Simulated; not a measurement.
# K_i in KF: formation energy and charge states

A K interstitial, placed in a void with 8 neighbours (K_i) in KF (Fm3̄m), in a supercell of 54 atoms, by PBEsol. Zero on the horizontal axis is the valence edge.

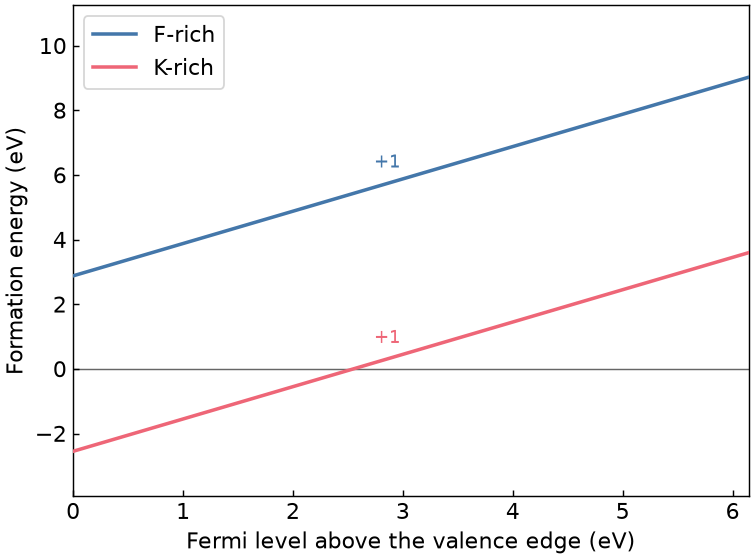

Of the charge states that were run, from +1 to −1, +1 is the lowest for every Fermi level in the gap, so no transition level lies there. Going from F-rich to K-rich conditions lowers all formation energies by 5.43 eV and leaves the transition levels where they are. Under K-rich conditions the energy falls below zero for some positions of the Fermi level, where the crystal would take up the defect by itself. Compounds other than the host aren't considered in these limits. Charge states from +1 to −1 were run. In charge state −1 carriers would sit in a band of the host, so it is left out. Only this site was run; in some charge states another one may be lower. Charged states carry corrections for the periodic images and the potential's zero, of up to 0.61 eV. The gap of 6.15 eV is that of PBEsol, which is as a rule too small; with a hybrid functional levels can move by an eV or more too.

Values given without a source come from calculations.

Wall times in the study that this comes from, which may hold more runs than are used here, all on 4 threads of Arm Neoverse V1, shared host:

| run | level | formula | atoms | charge | k-mesh | cutoff | runs | wall time |
| --- | --- | --- | --- | --- | --- | --- | --- | --- |
| relaxation of atoms | PBEsol | K28F27 | 55 | -1 | 1×1×1 | 420 eV | 1 | 64 s |
| relaxation of atoms | PBEsol, spin-polarised | K28F27 | 55 | 0 | 1×1×1 | 420 eV | 1 | 2.4 min |
| relaxation of atoms | PBEsol | K28F27 | 55 | +1 | 1×1×1 | 420 eV | 1 | 63 s |
| SCF | PBEsol | KF | 2 in the unit cell | 0 | 1×1×1 | 420 eV | 1 | 12 s |
| SCF and bands | PBEsol | KF | 2 | 0 | 9×9×9 | 420 eV | 2 | 0.88 to 0.92 s each |
| SCF, from a saved state | PBEsol | K28F27 | 55 | -1 | 2×2×2 | 420 eV | 1 | 90 s |
| SCF, from a saved state | PBEsol, spin-polarised | K28F27 | 55 | 0 | 2×2×2 | 420 eV | 2 | 3 min each |
| SCF and fields at the nuclei, from a saved state | PBEsol, spin-polarised | K28F27 | 55 | 0 | 2×2×2 | 420 eV | 1 | 3.1 min |
| SCF, from a saved state | PBEsol | K28F27 | 55 | +1 | 2×2×2 | 420 eV | 1 | 80 s |
| SCF | PBEsol | KF | 54 | 0 | 2×2×2 | 420 eV | 1 | 21 s |
| place-levels (post-processing) | PBEsol | K28F27 | 55 | 0 | – | – | 1 | 0.44 s |

Each time is that of one step. Some steps read the files of earlier runs, which need not all be listed here.
